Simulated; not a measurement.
Single-point calculation, with input and output: CH4BOSi (charge −1)

System: CH4BOSi, charge −1.
Method: RKS wB97M-V/def2-TZVPPD.

The geometry comes from this level: PBE0-D4/def2-TZVPD.

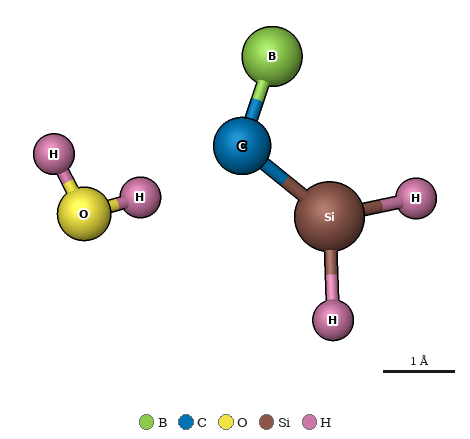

The structure (ball-and-stick view, seen at a tilt).

Input file
```yaml
crystal:
  periodic: [false, false, false]
  atoms:
    - {symbol: B, position_ang: [1.907895, 0.040553, 0.858108]}
    - {symbol: C, position_ang: [0.588162, 0.055563, 0.277249]}
    - {symbol: O, position_ang: [-1.409327, 2.093381, -0.322171]}
    - {symbol: Si, position_ang: [0.364352, -1.597439, -0.055760]}
    - {symbol: H, position_ang: [-0.794078, 1.331202, -0.155977]}
    - {symbol: H, position_ang: [-0.895738, 2.834958, 0.005875]}
    - {symbol: H, position_ang: [1.227337, -2.806374, 0.154343]}
    - {symbol: H, position_ang: [-0.880625, -2.154382, -0.684572]}
basis:
  gaussian: {orbitals: "def2-TZVPPD.json"}
total_charge: -1
hamiltonian: {xc: {name: wB97M-V}}
```

Machine: 2 threads of Arm Neoverse V1, 23 GiB of memory available, shared host.

Launch command:
```bash
dft run in.yaml --threads 2 --pin off --events-out ev --progress --plain --max-ram 4352MiB
```

Output
```
Functional definition: wB97M-V
  name "wB97M-V"
  cite "Mardirossian & Head-Gordon, J. Chem. Phys. 144, 214110 (2016) doi:10.1063/1.4952647"
  cite "Becke, J. Chem. Phys. 107, 8554 (1997) doi:10.1063/1.475007"
  cite "Vydrov & Van Voorhis, J. Chem. Phys. 133, 244103 (2010) doi:10.1063/1.3521275"
  # Of w^i u^j: cxij and so on, Table III.
  parameter omega = 0.3/bohr
  parameter cx = 0.15
  parameter cx01 = 1.007
  parameter cx10 = 0.259
  parameter css00 = 0.443
  parameter css04 = -1.437
  parameter css10 = -4.535
  parameter css20 = -3.390
  parameter css43 = 4.278
  parameter cos00 = 1.000
  parameter cos10 = 1.358
  parameter cos20 = 2.924
  parameter cos21 = -8.812
  parameter cos60 = -1.390
  parameter cos61 = 9.142
  parameter b = 6.0
  parameter c = 0.01
  gx(w, u) = 1 - cx + cx01*u + cx10*w
  gss(w, u) = css00 + css04*u^4 + css10*w + css20*w^2 + css43*w^4*u^3
  gos(w, u) = cos00 + cos10*w + (cos20 + cos21*u)*w^2 + (cos60 + cos61*u)*w^6
  exchange = spin_sum(e_x_unif_sr(omega)*gx(b97_w, b97_u_x)) + cx*exact_x_sr(omega) + exact_x_lr(omega)
  correlation = spin_sum(e_c_pw_mod_same_spin*gss(b97_w, b97_u_same))
      + integral(e_c_pw_mod_opposite_spin*gos(b97_w_opposite, b97_u_opposite)) + vv10(b, c)
1069 factors; their error is unknown
334 factors; integrals over basis functions are off by at most 3.0e-5 eV
mean field evaluation 1: about -11695.6541 eV, gradient 4.0e1 eV
mean field evaluation 2: about -11694.4115 eV, gradient 4.5e1 eV
mean field evaluation 4: about -11699.7299 eV, gradient 2.7e0 eV
mean field evaluation 8: about -11699.7513 eV, gradient 9.3e-2 eV
mean field evaluation 16: about -11699.7560 eV, gradient 9.3e-5 eV
mean field -11699.75602710 eV, -429.9581036164 hartree, gradient 4.0e-5 eV, S^2 0.000000; 0 other end points of the search recorded, 0 dependent functions left out
reference -11699.75609659 eV, -429.9581061703 hartree; 19, 19 occupied and 211, 211 virtual orbitals, 1069 factors
Total energy: -11699.75609659 eV, -429.9581061703 hartree
```

Key numbers

```json
{"quantity": "outcome", "value": "converged"}
{"quantity": "total energy", "value": "−11699.7561 eV"}
{"quantity": "SCF solution under orbital rotations", "value": "stable"}
{"quantity": "wall time", "value": "14 s (CPU time 25 s)"}
{"quantity": "peak memory", "value": "0.52 GiB"}
```
